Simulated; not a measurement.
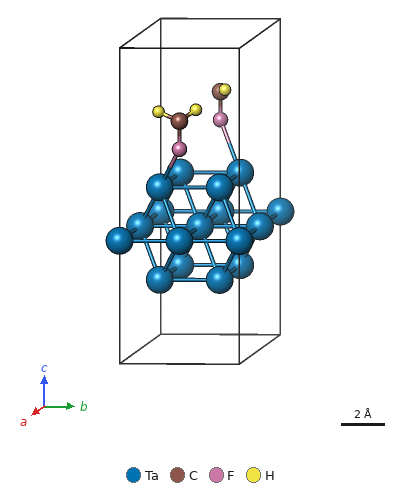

Figure 1. The starting structure (ball-and-stick view of the cell of the calculation, with the vacuum cut short, seen slightly off an axis). An atom can appear more than once, as a periodic image.

**Geometry relaxation of Ta12H3CF (part 1 of 3)**

System: Ta12H3CF (slab, 17 atoms in the cell).
Method: DFT PBE+D3(BJ), scalar-relativistic, plane waves, PAW, no spin polarisation.

The structure derives from an entry of the Crystallography Open Database. The input holds or restrains some coordinates. Forces given for the steps count only the free coordinates. It belongs to a series of runs on one base structure; here: 1 CH3F a cell, donor, over a bridge Ta-Ta site.

Output
```
Engine: dft, x86_64-unknown-linux-gnu
Pseudopotentials: kind: paw
Pseudopotential: Ta, paw, valence charge 13, recommended cutoff 420 eV (normal), Ta.paw
Pseudopotential: C, paw, valence charge 4, recommended cutoff 420 eV (normal), C.paw
Pseudopotential: F, paw, valence charge 7, recommended cutoff 420 eV (normal), F.paw
Pseudopotential: H, paw, valence charge 1, recommended cutoff 420 eV (normal), H.paw
Functional definition: PBE
  parameter kappa = 0.804
  parameter beta = 0.06672455060314922
  exchange = pbe_x(kappa = kappa, mu = beta*pi^2/3)
  correlation = pbe_c(beta = beta)
Crystal: 17 atoms, lattice volume = 744.623 Å³
Basis set: ecut = 420 eV, 14541 PW (Γ), exchange–correlation on 80×80×360 points (8 copies of the dense FFT grid, shifted against one another)
Bands: 102, of which v1, the nominal top of the filled ones, is band 85 counted from 1 (84 counted from 0)
Symmetry: 1 space group operations
Space group: P1 (ITA 1), of the structure as read, at distance tolerance 9.1e-5 Å
k-points: 10 of 16 (time reversal used)
Non-local potential: Ta, projectors of the file, l = 0: 3, l = 1: 2, l = 2: 2, l = 3: 1
Non-local potential: C, projectors of the file, l = 0: 2, l = 1: 2, l = 2: 1
Non-local potential: F, projectors of the file, l = 0: 2, l = 1: 2, l = 2: 1
Non-local potential: H, projectors of the file, l = 0: 2, l = 1: 1
PAW form: soft (Blöchl's): semilocal exchange-correlation on the pseudo side does not see the compensation charge
PAW one-centre angular grid: Ta, 590 points (default); XC on 64 Gauss nodes
PAW one-centre angular grid: C, 110 points (default); XC on 64 Gauss nodes
PAW one-centre angular grid: F, 110 points (default); XC on 64 Gauss nodes
PAW one-centre angular grid: H, 110 points (default); XC on 64 Gauss nodes
Initial density: superposition of atomic densities (neutral atoms: chi_scale 0, normalization atom), corrected by the library's trained network
Initial wavefunctions: pseudopotential atomic-orbital guess
Functional: x = pbe(κ = 0.804, μ = 0.2195149727645171), c = pbe(β = 0.06672455060314922)
SCF iter   1: F=—  HF=-120290.057502 eV  |F-HF|=—  |Δ(HF+E_count)|=         —  Δρ=4.36e-3  dr2=7.78e-1  ethr=1.77e-3  p=0.178 e·Å  D=4.33e-2 V/Å  ΔV_dip=-1.06 eV  dr2_dipole=3.56e-2  V_vac-E_F(+/−)=3.78/4.83 eV  ⟨swp⟩=10.5  Hψ=4701  notcnv=0
efield: sawtooth ramp at fractional position 0.9829 (placed from the atoms, in the widest stretch of the axis that holds none; the zero of the levels goes with the place), width 0.0400; the density the first Hamiltonian is built on has a dipole p = 0.178 e·Å; the dipole correction subtracts the counter field D = 4.33e-2 V/Å, which shifts the + side's vacuum level by -1.06 eV against the − side's; the planar-averaged density in the ramp window peaks in size at 3.3e-5 e/Å³
preconditioner: auto → LDOS  [metal: Δε(μ)=0.022 eV  Ē_g=4.694 eV  σ=0.100 eV  W_gap=0.12  n_scr=108 (ndim 8)  ℏωp=11.5 eV  f_vac=0.583  D(μ)=15.10/eV (n_scr^D=82)  β→1.0]
SCF iter   2: F=—  HF=-120289.991655 eV  |F-HF|=—  |Δ(HF+E_count)|=   6.58e-2  Δρ=2.92e-3  dr2=6.99e-2  ethr=4.58e-4  p=0.415 e·Å  D=1.01e-1 V/Å  ΔV_dip=-2.46 eV  dr2_dipole=9.70e-4  V_vac-E_F(+/−)=2.27/4.73 eV  ⟨swp⟩=3.2  Hψ=1693  notcnv=0  defer=63
SCF iter   3: F=—  HF=-120289.982794 eV  |F-HF|=—  |Δ(HF+E_count)|=   8.86e-3  Δρ=1.81e-3  dr2=2.30e-2  ethr=4.11e-5  p=0.375 e·Å  D=9.10e-2 V/Å  ΔV_dip=-2.22 eV  dr2_dipole=1.45e-3  V_vac-E_F(+/−)=2.55/4.77 eV  ⟨swp⟩=3.0  Hψ=1706  notcnv=0  defer=45
SCF iter   4: F=—  HF=-120289.979180 eV  |F-HF|=—  |Δ(HF+E_count)|=   3.61e-3  Δρ=2.86e-4  dr2=1.86e-3  ethr=1.35e-5  p=0.380 e·Å  D=9.24e-2 V/Å  ΔV_dip=-2.25 eV  dr2_dipole=3.57e-4  V_vac-E_F(+/−)=2.51/4.76 eV  ⟨swp⟩=2.0  Hψ=1305  notcnv=0  defer=46
SCF iter   5: F=—  HF=-120289.979207 eV  |F-HF|=—  |Δ(HF+E_count)|=   2.74e-5  Δρ=1.41e-4  dr2=1.22e-4  ethr=1.09e-6  p=0.383 e·Å  D=9.31e-2 V/Å  ΔV_dip=-2.27 eV  dr2_dipole=8.32e-7  V_vac-E_F(+/−)=2.49/4.76 eV  ⟨swp⟩=2.0  Hψ=1333  notcnv=0  defer=46
SCF iter   6: F=-120289.979208 eV  HF=-120289.979211 eV  |F-HF|=2.98e-6  |Δ(HF+E_count)|=   3.75e-6  Δρ=4.04e-5  dr2=1.49e-5  ethr=2.35e-8  p=0.383 e·Å  D=9.30e-2 V/Å  ΔV_dip=-2.27 eV  dr2_dipole=2.91e-8  V_vac-E_F(+/−)=2.49/4.76 eV  ⟨swp⟩=29.5  Hψ=11543  notcnv=0
SCF 1 converged in 6 iterations: F = -120289.979208 eV  dr2 = 1.49e-5
  greatest PAW one-centre occupation: 1.000 electrons in one spin orbital (limit 2), on the Ta atom at site 2 (counted from 0), in its partial waves of l = 0
relax step   1: F+E_penalty+E_count = -120289.97920804 eV  Δ(F+E_penalty+E_count) = +0.000e0 eV  max|allowed force component| = 1.929e0 eV/Å  Δτ_max = 0.0000 Å  (6 SCF iters, dr2 threshold 4.00e-5 eV, accepted)
Initial density: handed on by an earlier stage of this run
Initial wavefunctions: those handed on with the density
iter 1 solved again at ethr=1.44e-3 eV; its pass at ethr=3.10e-3 eV (dr2=2.44e0 eV) is discarded
SCF iter   1: F=—  HF=-120290.366946 eV  |F-HF|=—  |Δ(HF+E_count)|=         —  Δρ=2.04e-2  dr2=2.45e0  ethr=1.44e-3  p=0.383 e·Å  D=9.30e-2 V/Å  ΔV_dip=-2.27 eV  dr2_dipole=1.89e-1  V_vac-E_F(+/−)=2.51/4.78 eV  ⟨swp⟩=1.0  Hψ=3727  notcnv=0  defer=56
efield: sawtooth ramp at fractional position 0.9829 (handed on by an earlier solve), width 0.0400; the density the first Hamiltonian is built on has a dipole p = 0.383 e·Å; the dipole correction subtracts the counter field D = 9.30e-2 V/Å, which shifts the + side's vacuum level by -2.27 eV against the − side's; the planar-averaged density in the ramp window peaks in size at 5.4e-6 e/Å³
preconditioner: auto → LDOS  [metal: Δε(μ)=0.016 eV  Ē_g=4.796 eV  σ=0.100 eV  W_gap=0.09  n_scr=108 (ndim 8)  ℏωp=11.5 eV  f_vac=0.581  D(μ)=17.37/eV (n_scr^D=102)  β→1.0]
SCF iter   2: F=—  HF=-120290.265910 eV  |F-HF|=—  |Δ(HF+E_count)|=   1.01e-1  Δρ=1.16e-2  dr2=8.98e-1  ethr=1.44e-3  p=0.333 e·Å  D=8.09e-2 V/Å  ΔV_dip=-1.97 eV  dr2_dipole=7.23e-3  V_vac-E_F(+/−)=2.79/4.76 eV  ⟨swp⟩=3.0  Hψ=1840  notcnv=0  defer=56
SCF iter   3: F=—  HF=-120290.059549 eV  |F-HF|=—  |Δ(HF+E_count)|=   2.06e-1  Δρ=3.88e-3  dr2=1.17e-1  ethr=5.28e-4  p=0.366 e·Å  D=8.89e-2 V/Å  ΔV_dip=-2.17 eV  dr2_dipole=8.76e-3  V_vac-E_F(+/−)=2.60/4.77 eV  ⟨swp⟩=3.0  Hψ=1678  notcnv=0  defer=68
SCF iter   4: F=—  HF=-120290.035662 eV  |F-HF|=—  |Δ(HF+E_count)|=   2.39e-2  Δρ=5.64e-4  dr2=7.21e-3  ethr=6.87e-5  p=0.380 e·Å  D=9.24e-2 V/Å  ΔV_dip=-2.25 eV  dr2_dipole=6.11e-4  V_vac-E_F(+/−)=2.51/4.76 eV  ⟨swp⟩=2.0  Hψ=1171  notcnv=0  defer=68
SCF iter   5: F=—  HF=-120290.035206 eV  |F-HF|=—  |Δ(HF+E_count)|=   4.56e-4  Δρ=2.87e-4  dr2=4.84e-4  ethr=4.24e-6  p=0.376 e·Å  D=9.15e-2 V/Å  ΔV_dip=-2.23 eV  dr2_dipole=1.17e-8  V_vac-E_F(+/−)=2.53/4.76 eV  ⟨swp⟩=2.0  Hψ=1405  notcnv=0  defer=70
SCF iter   6: F=—  HF=-120290.035189 eV  |F-HF|=—  |Δ(HF+E_count)|=   1.68e-5  Δρ=8.51e-5  dr2=1.08e-4  ethr=2.85e-7  p=0.375 e·Å  D=9.12e-2 V/Å  ΔV_dip=-2.23 eV  dr2_dipole=2.28e-6  V_vac-E_F(+/−)=2.54/4.76 eV  ⟨swp⟩=2.3  Hψ=1343  notcnv=0  defer=70
SCF iter   7: F=-120290.035220 eV  HF=-120290.035221 eV  |F-HF|=3.83e-7  |Δ(HF+E_count)|=   3.14e-5  Δρ=1.60e-5  dr2=3.59e-6  ethr=5.88e-8  p=0.374 e·Å  D=9.08e-2 V/Å  ΔV_dip=-2.22 eV  dr2_dipole=2.05e-7  V_vac-E_F(+/−)=2.54/4.76 eV  ⟨swp⟩=28.1  Hψ=11198  notcnv=0
SCF 2 converged in 7 iterations: F = -120290.035220 eV  dr2 = 3.59e-6
  greatest PAW one-centre occupation: 1.000 electrons in one spin orbital (limit 2), on the Ta atom at site 5 (counted from 0), in its partial waves of l = 0
relax step   2: F+E_penalty+E_count = -120290.03522037 eV  Δ(F+E_penalty+E_count) = -5.601e-2 eV  max|allowed force component| = 5.891e-1 eV/Å  Δτ_max = 0.1944 Å  (7 SCF iters, dr2 threshold 1.00e-4 eV, accepted)
[... from here on the SCF iterations and repeated set-up lines of each step are left out, up to the last step ...]
SCF 3 converged in 7 iterations: F = -120290.143571 eV  dr2 = 2.73e-6
relax step   3: F+E_penalty+E_count = -120290.14357142 eV  Δ(F+E_penalty+E_count) = -1.084e-1 eV  max|allowed force component| = 2.442e-1 eV/Å  Δτ_max = 0.1950 Å  (7 SCF iters, dr2 threshold 2.17e-5 eV, accepted)
SCF 4 converged in 7 iterations: F = -120290.175679 eV  dr2 = 1.79e-6
relax step   4: F+E_penalty+E_count = -120290.17567885 eV  Δ(F+E_penalty+E_count) = -3.211e-2 eV  max|allowed force component| = 1.048e-1 eV/Å  Δτ_max = 0.2000 Å  (7 SCF iters, dr2 threshold 5.56e-6 eV, accepted)
SCF 5 converged in 7 iterations: F = -120290.184491 eV  dr2 = 1.21e-6
relax step   5: F+E_penalty+E_count = -120290.18449121 eV  Δ(F+E_penalty+E_count) = -8.812e-3 eV  max|allowed force component| = 3.296e-1 eV/Å  Δτ_max = 0.2000 Å  (7 SCF iters, dr2 threshold 1.89e-6 eV, accepted)
SCF 6 converged in 6 iterations: F = -120290.193692 eV  dr2 = 1.19e-5
relax step   6: F+E_penalty+E_count = -120290.19369201 eV  Δ(F+E_penalty+E_count) = -9.201e-3 eV  max|allowed force component| = 1.490e-1 eV/Å  Δτ_max = 0.1950 Å  (6 SCF iters, dr2 threshold 2.00e-5 eV, accepted)
SCF 7 converged in 8 iterations: F = -120290.195461 eV  dr2 = 9.12e-9
relax step   7: F+E_penalty+E_count = -120290.19546109 eV  Δ(F+E_penalty+E_count) = -1.769e-3 eV  max|allowed force component| = 4.512e-2 eV/Å  Δτ_max = 0.0623 Å  (8 SCF iters, dr2 threshold 4.54e-6 eV, accepted)
SCF 8 converged in 8 iterations: F = -120290.191708 eV  dr2 = 2.27e-8
relax step   8: F+E_penalty+E_count = -120290.19170776 eV  Δ(F+E_penalty+E_count) = +3.753e-3 eV  max|allowed force component| = 5.422e-1 eV/Å  Δτ_max = 0.1905 Å  (8 SCF iters, rejected (line search))
SCF 9 converged in 8 iterations: F = -120290.198033 eV  dr2 = 1.04e-8
relax step   9: F+E_penalty+E_count = -120290.19803317 eV  Δ(F+E_penalty+E_count) = -2.572e-3 eV  max|allowed force component| = 1.999e-2 eV/Å  Δτ_max = 0.0889 Å  (8 SCF iters, accepted)
SCF 10 converged in 9 iterations: F = -120290.200791 eV  dr2 = 4.91e-10
relax step  10: F+E_penalty+E_count = -120290.20079091 eV  Δ(F+E_penalty+E_count) = -2.758e-3 eV  max|allowed force component| = 1.826e-1 eV/Å  Δτ_max = 0.0992 Å  (9 SCF iters, accepted)
SCF 11 converged in 6 iterations: F = -120290.202680 eV  dr2 = 7.67e-7
relax step  11: F+E_penalty+E_count = -120290.20268050 eV  Δ(F+E_penalty+E_count) = -1.890e-3 eV  max|allowed force component| = 4.135e-1 eV/Å  Δτ_max = 0.1463 Å  (6 SCF iters, dr2 threshold 6.55e-6 eV, accepted)
SCF 12 converged in 6 iterations: F = -120290.213194 eV  dr2 = 2.14e-6
relax step  12: F+E_penalty+E_count = -120290.21319412 eV  Δ(F+E_penalty+E_count) = -1.051e-2 eV  max|allowed force component| = 4.843e-1 eV/Å  Δτ_max = 0.1950 Å  (6 SCF iters, dr2 threshold 1.00e-4 eV, accepted)
SCF 13 converged in 6 iterations: F = -120290.231156 eV  dr2 = 2.01e-6
relax step  13: F+E_penalty+E_count = -120290.23115562 eV  Δ(F+E_penalty+E_count) = -1.796e-2 eV  max|allowed force component| = 4.066e-1 eV/Å  Δτ_max = 0.1936 Å  (6 SCF iters, dr2 threshold 1.00e-4 eV, accepted)
SCF 14 converged in 6 iterations: F = -120290.248957 eV  dr2 = 3.63e-6
relax step  14: F+E_penalty+E_count = -120290.24895651 eV  Δ(F+E_penalty+E_count) = -1.780e-2 eV  max|allowed force component| = 3.448e-1 eV/Å  Δτ_max = 0.1952 Å  (6 SCF iters, dr2 threshold 1.00e-4 eV, accepted)
SCF 15 converged in 6 iterations: F = -120290.264991 eV  dr2 = 3.18e-6
relax step  15: F+E_penalty+E_count = -120290.26499142 eV  Δ(F+E_penalty+E_count) = -1.603e-2 eV  max|allowed force component| = 3.263e-1 eV/Å  Δτ_max = 0.1968 Å  (6 SCF iters, dr2 threshold 8.38e-5 eV, accepted)
SCF 16 converged in 6 iterations: F = -120290.286976 eV  dr2 = 2.80e-6
relax step  16: F+E_penalty+E_count = -120290.28697560 eV  Δ(F+E_penalty+E_count) = -2.198e-2 eV  max|allowed force component| = 2.526e-1 eV/Å  Δτ_max = 0.1909 Å  (6 SCF iters, dr2 threshold 7.66e-5 eV, accepted)
SCF 17 converged in 6 iterations: F = -120290.306950 eV  dr2 = 2.91e-6
relax step  17: F+E_penalty+E_count = -120290.30695012 eV  Δ(F+E_penalty+E_count) = -1.997e-2 eV  max|allowed force component| = 7.614e-2 eV/Å  Δτ_max = 0.2000 Å  (6 SCF iters, dr2 threshold 3.82e-5 eV, accepted)
SCF 18 converged in 8 iterations: F = -120290.320067 eV  dr2 = 6.20e-8
relax step  18: F+E_penalty+E_count = -120290.32006695 eV  Δ(F+E_penalty+E_count) = -1.312e-2 eV  max|allowed force component| = 9.579e-2 eV/Å  Δτ_max = 0.1949 Å  (8 SCF iters, accepted)
SCF 19 converged in 8 iterations: F = -120290.329050 eV  dr2 = 5.52e-8
relax step  19: F+E_penalty+E_count = -120290.32904959 eV  Δ(F+E_penalty+E_count) = -8.983e-3 eV  max|allowed force component| = 9.097e-2 eV/Å  Δτ_max = 0.1904 Å  (8 SCF iters, accepted)
SCF 20 converged in 7 iterations: F = -120290.333314 eV  dr2 = 6.95e-7
relax step  20: F+E_penalty+E_count = -120290.33331410 eV  Δ(F+E_penalty+E_count) = -4.265e-3 eV  max|allowed force component| = 1.313e-1 eV/Å  Δτ_max = 0.1951 Å  (7 SCF iters, dr2 threshold 7.47e-6 eV, accepted)
SCF 21 converged in 5 iterations: F = -120290.335270 eV  dr2 = 1.18e-5
relax step  21: F+E_penalty+E_count = -120290.33526963 eV  Δ(F+E_penalty+E_count) = -1.956e-3 eV  max|allowed force component| = 7.723e-2 eV/Å  Δτ_max = 0.0629 Å  (5 SCF iters, dr2 threshold 1.55e-5 eV, accepted)
SCF 22 converged in 7 iterations: F = -120290.340451 eV  dr2 = 4.43e-7
relax step  22: F+E_penalty+E_count = -120290.34045119 eV  Δ(F+E_penalty+E_count) = -5.182e-3 eV  max|allowed force component| = 3.497e-2 eV/Å  Δτ_max = 0.1938 Å  (7 SCF iters, dr2 threshold 2.06e-6 eV, accepted)
SCF 23 converged in 3 iterations: F = -120290.340451 eV  dr2 = 8.09e-8
relax step  23: F+E_penalty+E_count = -120290.34045139 eV  Δ(F+E_penalty+E_count) = -2.004e-7 eV  max|allowed force component| = 3.483e-2 eV/Å  Δτ_max = 0.0000 Å  (3 SCF iters, accepted)
SCF 24 converged in 10 iterations: F = -120290.346564 eV  dr2 = 3.69e-10
relax step  24: F+E_penalty+E_count = -120290.34656386 eV  Δ(F+E_penalty+E_count) = -6.112e-3 eV  max|allowed force component| = 6.429e-2 eV/Å  Δτ_max = 0.1954 Å  (10 SCF iters, accepted)
SCF 25 converged in 7 iterations: F = -120290.352625 eV  dr2 = 6.31e-7
relax step  25: F+E_penalty+E_count = -120290.35262524 eV  Δ(F+E_penalty+E_count) = -6.061e-3 eV  max|allowed force component| = 1.080e-1 eV/Å  Δτ_max = 0.1952 Å  (7 SCF iters, dr2 threshold 4.10e-6 eV, accepted)
SCF 26 converged in 6 iterations: F = -120290.362181 eV  dr2 = 9.51e-6
relax step  26: F+E_penalty+E_count = -120290.36218085 eV  Δ(F+E_penalty+E_count) = -9.556e-3 eV  max|allowed force component| = 9.484e-2 eV/Å  Δτ_max = 0.1951 Å  (6 SCF iters, dr2 threshold 1.17e-5 eV, accepted)
SCF 27 converged in 7 iterations: F = -120290.370888 eV  dr2 = 8.55e-7
relax step  27: F+E_penalty+E_count = -120290.37088830 eV  Δ(F+E_penalty+E_count) = -8.707e-3 eV  max|allowed force component| = 1.144e-1 eV/Å  Δτ_max = 0.1953 Å  (7 SCF iters, dr2 threshold 6.93e-6 eV, accepted)
SCF 28 converged in 6 iterations: F = -120290.377289 eV  dr2 = 5.77e-6
relax step  28: F+E_penalty+E_count = -120290.37728889 eV  Δ(F+E_penalty+E_count) = -6.401e-3 eV  max|allowed force component| = 1.509e-1 eV/Å  Δτ_max = 0.1938 Å  (6 SCF iters, dr2 threshold 1.01e-5 eV, accepted)
SCF 29 converged in 6 iterations: F = -120290.378233 eV  dr2 = 3.12e-6
relax step  29: F+E_penalty+E_count = -120290.37823304 eV  Δ(F+E_penalty+E_count) = -9.442e-4 eV  max|allowed force component| = 3.477e-1 eV/Å  Δτ_max = 0.1947 Å  (6 SCF iters, dr2 threshold 2.28e-5 eV, accepted)
SCF 30 converged in 5 iterations: F = -120290.385081 eV  dr2 = 1.10e-5
relax step  30: F+E_penalty+E_count = -120290.38508106 eV  Δ(F+E_penalty+E_count) = -6.848e-3 eV  max|allowed force component| = 2.218e-1 eV/Å  Δτ_max = 0.1131 Å  (5 SCF iters, dr2 threshold 1.00e-4 eV, accepted)
SCF 31 converged in 6 iterations: F = -120290.390624 eV  dr2 = 4.32e-6
relax step  31: F+E_penalty+E_count = -120290.39062374 eV  Δ(F+E_penalty+E_count) = -5.543e-3 eV  max|allowed force component| = 1.344e-1 eV/Å  Δτ_max = 0.2000 Å  (6 SCF iters, dr2 threshold 2.00e-5 eV, accepted)
SCF 32 converged in 7 iterations: F = -120290.382619 eV  dr2 = 4.50e-7
relax step  32: F+E_penalty+E_count = -120290.38261930 eV  Δ(F+E_penalty+E_count) = +8.004e-3 eV  max|allowed force component| = 3.815e-1 eV/Å  Δτ_max = 0.2000 Å  (7 SCF iters, dr2 threshold 6.64e-6 eV, rejected (line search))
SCF 33 converged in 8 iterations: F = -120290.394553 eV  dr2 = 1.91e-8
relax step  33: F+E_penalty+E_count = -120290.39455315 eV  Δ(F+E_penalty+E_count) = -3.929e-3 eV  max|allowed force component| = 5.457e-2 eV/Å  Δτ_max = 0.0959 Å  (8 SCF iters, accepted)
SCF 34 converged in 7 iterations: F = -120290.396697 eV  dr2 = 3.10e-8
relax step  34: F+E_penalty+E_count = -120290.39669732 eV  Δ(F+E_penalty+E_count) = -2.144e-3 eV  max|allowed force component| = 7.020e-2 eV/Å  Δτ_max = 0.0997 Å  (7 SCF iters, accepted)
SCF 35 converged in 7 iterations: F = -120290.397850 eV  dr2 = 4.29e-8
relax step  35: F+E_penalty+E_count = -120290.39784993 eV  Δ(F+E_penalty+E_count) = -1.153e-3 eV  max|allowed force component| = 1.657e-1 eV/Å  Δτ_max = 0.1424 Å  (7 SCF iters, accepted)
SCF 36 converged in 5 iterations: F = -120290.399913 eV  dr2 = 1.73e-6
relax step  36: F+E_penalty+E_count = -120290.39991344 eV  Δ(F+E_penalty+E_count) = -2.064e-3 eV  max|allowed force component| = 4.755e-2 eV/Å  Δτ_max = 0.0372 Å  (5 SCF iters, dr2 threshold 2.74e-5 eV, accepted)
SCF 37 converged in 7 iterations: F = -120290.399990 eV  dr2 = 2.03e-8
relax step  37: F+E_penalty+E_count = -120290.39998997 eV  Δ(F+E_penalty+E_count) = -7.653e-5 eV  max|allowed force component| = 1.030e-1 eV/Å  Δτ_max = 0.0381 Å  (7 SCF iters, accepted)
SCF 38 converged in 7 iterations: F = -120290.400728 eV  dr2 = 2.06e-8
relax step  38: F+E_penalty+E_count = -120290.40072828 eV  Δ(F+E_penalty+E_count) = -7.383e-4 eV  max|allowed force component| = 4.515e-2 eV/Å  Δτ_max = 0.0427 Å  (7 SCF iters, accepted)
SCF 39 converged in 7 iterations: F = -120290.401161 eV  dr2 = 1.41e-8
relax step  39: F+E_penalty+E_count = -120290.40116070 eV  Δ(F+E_penalty+E_count) = -4.324e-4 eV  max|allowed force component| = 2.315e-2 eV/Å  Δτ_max = 0.0549 Å  (7 SCF iters, accepted)
SCF 40 converged in 9 iterations: F = -120290.401765 eV  dr2 = 1.55e-9
relax step  40: F+E_penalty+E_count = -120290.40176502 eV  Δ(F+E_penalty+E_count) = -6.043e-4 eV  max|allowed force component| = 7.686e-2 eV/Å  Δτ_max = 0.1290 Å  (9 SCF iters, accepted)
SCF 41 converged in 7 iterations: F = -120290.402377 eV  dr2 = 1.21e-8
relax step  41: F+E_penalty+E_count = -120290.40237676 eV  Δ(F+E_penalty+E_count) = -6.117e-4 eV  max|allowed force component| = 8.585e-2 eV/Å  Δτ_max = 0.0546 Å  (7 SCF iters, accepted)
SCF 42 converged in 6 iterations: F = -120290.402461 eV  dr2 = 2.17e-6
relax step  42: F+E_penalty+E_count = -120290.40246071 eV  Δ(F+E_penalty+E_count) = -8.395e-5 eV  max|allowed force component| = 2.222e-1 eV/Å  Δτ_max = 0.1909 Å  (6 SCF iters, dr2 threshold 7.37e-6 eV, accepted)
SCF 43 converged in 4 iterations: F = -120290.403707 eV  dr2 = 1.92e-5
relax step  43: F+E_penalty+E_count = -120290.40370703 eV  Δ(F+E_penalty+E_count) = -1.246e-3 eV  max|allowed force component| = 1.121e-1 eV/Å  Δτ_max = 0.0313 Å  (4 SCF iters, dr2 threshold 4.94e-5 eV, accepted)
SCF 44 converged in 5 iterations: F = -120290.405091 eV  dr2 = 1.21e-6
```

Timing: the PBE+D3(BJ) relaxation behind this (17 atoms in its input) took 9.2 min (wall time) on 4 threads of Intel Xeon 6975P-C (Granite Rapids), with a peak memory of 2.1 GiB. Command: `dft run input.yaml --threads 4 --pin off --max-ram 10240MiB --backend cpu --events-out ev --progress --plain --runs-dir out`. The host was shared, so the time is rough. The program was a development build.
